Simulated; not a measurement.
## Electronic structure of AlP in real space

The calculation's input:

```
crystal:
  lattice:
    - [0.0, 2.7806925319, 2.7256347107]
    - [2.7256347107, 0.0, 2.7256347107]
    - [2.7256347107, 2.7806925319, 0.0]
  atoms:
    - { symbol: Al, position: [0.0, 0.0, 0.0] }
    - { symbol: P, position: [0.75, 0.75, 0.75] }
basis:
  ecutwfc: 420
kpoints:
  mp_grid: { grid: [10, 10, 10] }
hamiltonian:
  xc: lda
  pseudopotentials: { kind: paw, paw: { folder: soft_1 } }
scf:
  occupations: { method: gaussian, width: 0.05 }
output:
  forces: true
  stress: true
  eigenvalues: true
  write_density: true
  write_potential: true
  elf: true
  volumetric_format: npy
```

Command:

```sh
dft run input.yaml --threads 1 --pin off --max-ram 2048MiB --backend cpu --events-out ev --progress --plain --runs-dir out
```

Below, planes, directions and counts refer to the conventional cell (a = 3.85 Å, b = 3.85 Å, c = 5.56 Å, α = 90.00°, β = 90.00°, γ = 90.00°).

Space group I-4m2; computed pressure about −3 GPa in this cell; PAW files of the earlier set (soft_1).

Theory: DFT LDA, scalar-relativistic, plane waves, PAW.

Core electrons are frozen (PAW), and the valence fields are smoothed inside the atomic spheres.

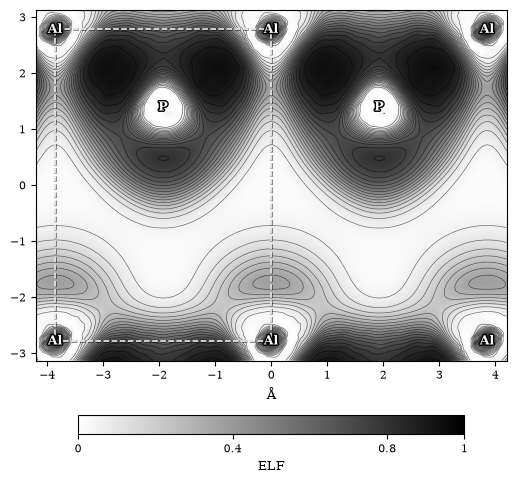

Figure 1. Electron localisation function on the (100) plane of the conventional cell.

### Read the bonding off the picture.

- The section cuts through Al and P sites.
- Al–P (2.38 Å): the ELF peaks at about 0.95 between the atoms; localised, covalent bonding.

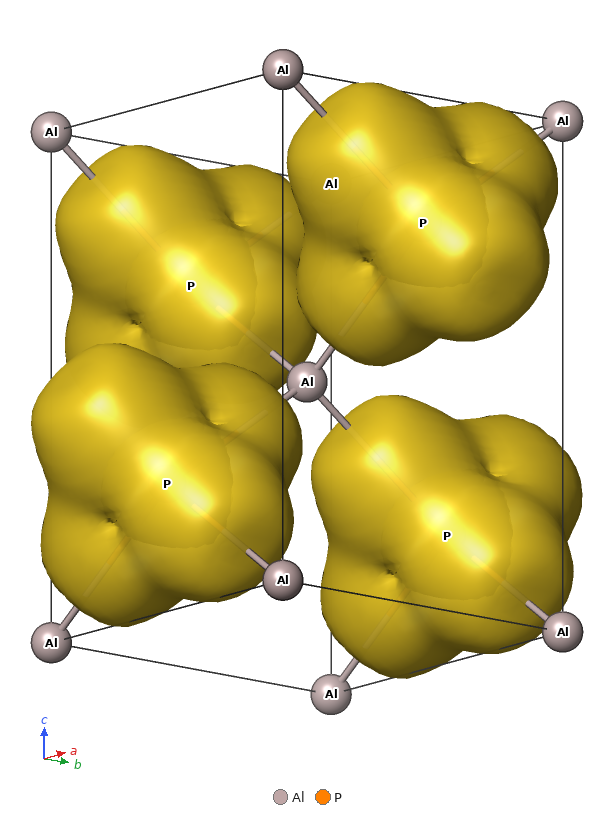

Figure 2. Isosurface of the electron localisation function at 0.7 (yellow), seen at an oblique angle. Core shells and regions of very low density are left out. Sticks mark near contacts.

### Describe the localisation domains.

At this value the surface marks out two regions on P in which the atom's valence shell and bonds are merged, counted in one cell of 4 atoms. Regions shared between cells count once.

### Does the calculation give a band gap?

It is gapped, with a Kohn–Sham gap of 1.4 eV on the k-point mesh, an upper bound to the gap of this method.

The LDA single point behind this (2 atoms in its input) needed 4.6 s on one thread of Arm Neoverse V2, with a peak memory of 0.31 GiB. The host was shared with other jobs. The program was a development build.
